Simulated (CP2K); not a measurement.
**PN (phosphorus nitride): PBE0/TZV2P-MOLOPT-PBE0-GTH (core potential)**

Aim: the vertical ionisation energy of PN (phosphorus nitride) at PBE0/TZV2P-MOLOPT-PBE0-GTH (core potential), from 2 runs. 

The results are computed with CP2K 2026.2.

7 further runs of the same task are left out: 4 that didn't finish, 3 set aside as unsound or not needed.

**Experimental background.**

From NIST CCCBDB, for the gas: dipole moment 2.75 D.

The runs below are set against these values where they give the same quantity.

**1. Starting point**

PN has 2 atoms, charge 0, and is taken as a singlet. As SMILES, `N#P`. Geometry: the measured bond length.

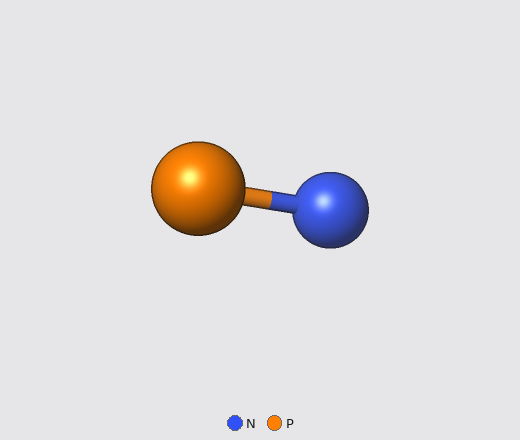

The structure, seen from a chosen angle (nitrogen blue, phosphorus orange).

**2. A single-point energy at PBE0/TZV2P-MOLOPT-PBE0-GTH (core potential)**

File mol.inp:

```
&FORCE_EVAL
  METHOD QS
  &DFT
    BASIS_SET_FILE_NAME BASIS_MOLOPT_UZH
    BASIS_SET_FILE_NAME BASIS_ADMM_UZH
    POTENTIAL_FILE_NAME POTENTIAL_UZH
    &QS
      METHOD GPW
      EPS_DEFAULT 1.0E-10
    &END QS
    # real-space grids
    &MGRID
      CUTOFF 400
      REL_CUTOFF 50
      NGRIDS 4
    &END MGRID
    # isolated system
    &POISSON
      PERIODIC NONE
      POISSON_SOLVER MULTIPOLE
    &END POISSON
    &SCF
      SCF_GUESS ATOMIC
      EPS_SCF 1.0E-06
      MAX_SCF 30
      &OT
        MINIMIZER DIIS
        PRECONDITIONER FULL_SINGLE_INVERSE
      &END OT
      &OUTER_SCF
        EPS_SCF 1.0E-06
        MAX_SCF 10
      &END OUTER_SCF
    &END SCF
    &XC
      &XC_FUNCTIONAL
        &PBE
          SCALE_X 0.75
          SCALE_C 1.0
        &END PBE
      &END XC_FUNCTIONAL
      &HF
        FRACTION 0.25
        &SCREENING
          EPS_SCHWARZ 1.0E-09
        &END SCREENING
        &MEMORY
          MAX_MEMORY 1050
        &END MEMORY
      &END HF
    &END XC
    &AUXILIARY_DENSITY_MATRIX_METHOD
      ADMM_TYPE ADMMS
      EXCH_CORRECTION_FUNC PBEX
    &END AUXILIARY_DENSITY_MATRIX_METHOD
    # extra output
    &PRINT
      &MOMENTS
        PERIODIC F
        REFERENCE COM
        MAX_MOMENT 1
      &END MOMENTS
      &MO_CUBES
        NLUMO 5
        NHOMO -1
        WRITE_CUBE F
      &END MO_CUBES
      &HIRSHFELD OFF
      &END HIRSHFELD
    &END PRINT
  &END DFT
  # atoms, cell and kinds
  &SUBSYS
    &CELL
      ABC 7 7 8.5
      PERIODIC NONE
    &END CELL
    &COORD
      N      3.500000     3.500000     3.504567
      P      3.500000     3.500000     4.995433
    &END COORD
    &KIND N
      BASIS_SET ORB TZV2P-MOLOPT-PBE0-GTH-q5
      BASIS_SET AUX_FIT admm-tzp-q5
      POTENTIAL GTH-PBE0-q5
    &END KIND
    &KIND P
      BASIS_SET ORB TZV2P-MOLOPT-PBE0-GTH-q5
      BASIS_SET AUX_FIT admm-tzp-q5
      POTENTIAL GTH-PBE0-q5
    &END KIND
  &END SUBSYS
&END FORCE_EVAL

&GLOBAL
  PROJECT mol
  RUN_TYPE ENERGY
  PRINT_LEVEL MEDIUM
&END GLOBAL
```

Command:

```sh
$ OMP_NUM_THREADS=1 cp2k.psmp mol.inp > mol.out
```

What it wrote:

```text
CP2K| version string:                                       CP2K version 2026.2
[...]
 GLOBAL| Method name                                                        CP2K
[...]
 GLOBAL| Run type                                                         ENERGY
[...]
 DFT| Spin restricted Kohn-Sham (RKS) calculation                            RKS
 DFT| Multiplicity                                                             1
[...]
 DFT| Charge                                                                   0
[...]
 FUNCTIONAL| PBE:
 QS| Method:                                                                 GPW
[...]
 QS| Density cutoff [a.u.]:                                                200.0
[...]
 QS| Relative density cutoff [a.u.]:                                        25.0
[...]
                             - Atoms:                                          2
[...]
                             - Spherical basis functions:                     58
[...]
 Number of electrons:                                                         10
[...]
     1 OT DIIS     0.80E-01    1.5     0.21710341       -15.2929166331 -1.53E+01
[...]
     5 OT DIIS     0.80E-01    1.1     0.00000086       -16.4640899201 -1.63E-10
  *** SCF run converged in     5 steps ***
[...]
  Overlap energy of the core charge distribution:               0.00000015757141
  Self energy of the core charge distribution:                -41.95738579416538
  Core Hamiltonian energy:                                     10.48315004961093
  Hartree energy:                                              19.02341819886794
  Exchange-correlation energy:                                 -3.10726710661485
  Hartree-Fock Exchange energy:                                -0.90600542532975
  Total energy:                                               -16.46408992005970
[...]
                     Mulliken Population Analysis
 #  Atom  Element  Kind  Atomic population                           Net charge
       1     N        1          5.263719                             -0.263719
       2     P        2          4.736281                              0.263719
 # Total charge                             10.000000                 -0.000000
[...]
  Dipole moment [Debye]
    X= -0.8262755E-05 Y=  0.3892081E-05 Z=  0.2817170E+01  Total=      2.8171699
[...]
 HOMO - LUMO gap [eV] :    6.869649
 ENERGY| Total FORCE_EVAL ( QS ) energy [hartree]            -16.464089920059699
[...]
```

Wall time 40 s (1 thread of Arm Neoverse V1, shared host); peak memory 0.51 GiB.

**3. The doublet cation, same level**

File molecule.xyz:

```xyz
2

N      0.000000     0.000000     0.000000
P      0.000000     0.000000     1.490866
```

File job.inp:

```
&GLOBAL
  PROJECT_NAME job
  RUN_TYPE ENERGY
  PRINT_LEVEL MEDIUM
&END GLOBAL

&FORCE_EVAL
  METHOD Quickstep
  &DFT
    BASIS_SET_FILE_NAME BASIS_MOLOPT_UZH
    BASIS_SET_FILE_NAME BASIS_ADMM_UZH
    POTENTIAL_FILE_NAME POTENTIAL_UZH
    CHARGE 1
    MULTIPLICITY 2
    UKS T
    &QS
      METHOD GPW
      EPS_DEFAULT 1.0E-10
    &END QS
    &MGRID
      CUTOFF 400
      REL_CUTOFF 50
      NGRIDS 4
    &END MGRID
    &POISSON
      PERIODIC NONE
      POISSON_SOLVER MULTIPOLE
    &END POISSON
    &SCF
      SCF_GUESS ATOMIC
      EPS_SCF 1.0E-06
      MAX_SCF 40
      &OT
        MINIMIZER DIIS
        PRECONDITIONER FULL_SINGLE_INVERSE
      &END OT
      &OUTER_SCF
        EPS_SCF 1.0E-06
        MAX_SCF 8
      &END OUTER_SCF
    &END SCF
    &XC
      &XC_FUNCTIONAL
        &PBE
          SCALE_X 0.75
          SCALE_C 1.0
        &END PBE
      &END XC_FUNCTIONAL
      &HF
        FRACTION 0.25
        &SCREENING
          EPS_SCHWARZ 1.0E-09
        &END SCREENING
        &MEMORY
          MAX_MEMORY 1050
        &END MEMORY
      &END HF
    &END XC
    &AUXILIARY_DENSITY_MATRIX_METHOD
      ADMM_TYPE ADMMS
      EXCH_CORRECTION_FUNC PBEX
    &END AUXILIARY_DENSITY_MATRIX_METHOD
    &PRINT
      &MOMENTS
        PERIODIC F
        REFERENCE COM
        MAX_MOMENT 1
      &END MOMENTS
      &MO_CUBES
        NLUMO 5
        NHOMO -1
        WRITE_CUBE F
      &END MO_CUBES
      &HIRSHFELD OFF
      &END HIRSHFELD
    &END PRINT
  &END DFT
  &SUBSYS
    &CELL
      ABC 7 7 8.5
      PERIODIC NONE
    &END CELL
    &TOPOLOGY
      COORD_FILE_NAME molecule.xyz
      COORD_FILE_FORMAT XYZ
      &CENTER_COORDINATES
      &END CENTER_COORDINATES
    &END TOPOLOGY
    &KIND N
      BASIS_SET ORB TZV2P-MOLOPT-PBE0-GTH-q5
      BASIS_SET AUX_FIT admm-tzp-q5
      POTENTIAL GTH-PBE0-q5
    &END KIND
    &KIND P
      BASIS_SET ORB TZV2P-MOLOPT-PBE0-GTH-q5
      BASIS_SET AUX_FIT admm-tzp-q5
      POTENTIAL GTH-PBE0-q5
    &END KIND
  &END SUBSYS
&END FORCE_EVAL
```

Command:

```sh
$ OMP_NUM_THREADS=1 cp2k.psmp job.inp > job.out
```

What it wrote:

```text
CP2K| version string:                                       CP2K version 2026.2
[...]
 GLOBAL| Method name                                                        CP2K
[...]
 GLOBAL| Run type                                                         ENERGY
[...]
 DFT| Spin unrestricted (spin-polarized) Kohn-Sham calculation               UKS
 DFT| Multiplicity                                                             2
[...]
 DFT| Charge                                                                   1
[...]
 FUNCTIONAL| PBE:
 QS| Method:                                                                 GPW
[...]
 QS| Density cutoff [a.u.]:                                                200.0
[...]
 QS| Relative density cutoff [a.u.]:                                        25.0
[...]
                             - Atoms:                                          2
[...]
                             - Spherical basis functions:                     58
[...]
 Number of electrons:                                                          5
[...]
     1 OT DIIS     0.80E-01    3.2     0.13647982       -14.7106784798 -1.47E+01
[...]
    25 OT DIIS     0.80E-01    3.0     0.00000079       -16.0348215536 -2.37E-10
  *** SCF run converged in    25 steps ***
[...]
  Overlap energy of the core charge distribution:               0.00000015757141
  Self energy of the core charge distribution:                -41.95738579416538
  Core Hamiltonian energy:                                     10.17316861940133
  Hartree energy:                                              19.46731686452530
  Exchange-correlation energy:                                 -2.87736658341159
  Hartree-Fock Exchange energy:                                -0.84055481756632
  Total energy:                                               -16.03482155364527
[...]
                     Mulliken Population Analysis
 #  Atom  Element  Kind  Atomic population (alpha,beta) Net charge  Spin moment
       1     N        1         2.981546     1.896501     0.121954     1.085045
       2     P        2         2.018454     2.103499     0.878046    -0.085045
 # Total charge and spin        5.000000     4.000000     1.000000     1.000000
[...]
  Dipole moment [Debye]
    X=  0.1688531E-03 Y=  0.8932843E-04 Z=  0.1861861E+01  Total=      1.8618612
[...]
 HOMO - LUMO gap [eV] :    3.852872
 ENERGY| Total FORCE_EVAL ( QS ) energy [hartree]            -16.034821553645269
[...]
```

It took 3.1 min on 1 thread of Arm Neoverse V1, shared host; peak memory 0.65 GiB.

**4. What came out**

At PBE0/TZV2P-MOLOPT-PBE0-GTH (core potential):

```
                                          quantity         value
                          singlet PN: total energy  -16.46409 Eh
                         singlet PN: dipole moment        2.82 D
                           singlet PN: HOMO energy      -9.19 eV
                           singlet PN: LUMO energy      -2.33 eV
                         singlet PN: HOMO–LUMO gap       6.87 eV
                      doublet cation: total energy  -16.03482 Eh
doublet cation: HOMO energy (highest over α and β)     -17.83 eV
 doublet cation: LUMO energy (lowest over α and β)     -13.97 eV
                              doublet cation: ⟨S²⟩         0.811
vertical ionisation energy (to the doublet cation)     11.681 eV
```

What this shows: Removing an electron at fixed nuclei costs 11.68 eV (1127 kJ/mol). The negative HOMO energy of the first species, 9.19 eV, lies 2.49 eV below that difference. At PBE0/TZV2P-MOLOPT-PBE0-GTH: Experiment gives 2.75 D for the dipole moment (NIST CCCBDB), so the computed value is 0.07 D (2.4 %) too high.
